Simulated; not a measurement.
# The band structure of SnP

A slab with the composition SnP, 13.5 Å thick, a = 4.028 Å and b = 5.418 Å in the plane at 132.3°. The bands below were taken from a PBEsol calculation with spin–orbit coupling by the program (a plane-wave cutoff of 420 eV and 10 × 10 × 1 k-points). Zero is the Fermi level.

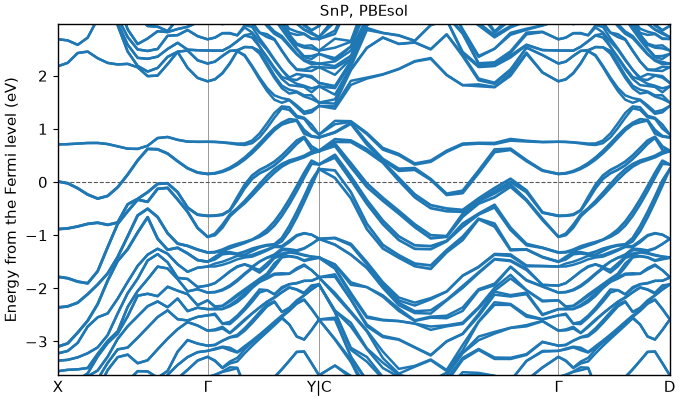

There is no gap: ten bands pass through the Fermi level on the path. The lowest of them runs from −3.10 eV at X to 0.24 eV at Y and D. Another, higher up, runs from −2.36 eV at X to 0.46 eV between C and Γ (about 7 % of the way from C).

Run time: 19 min on 4 threads of Arm Neoverse V1, shared host (SCF and bands, PBEsol, spin-orbit, SnP, 12 atoms, k-mesh 10×10×1, cutoff 420 eV).
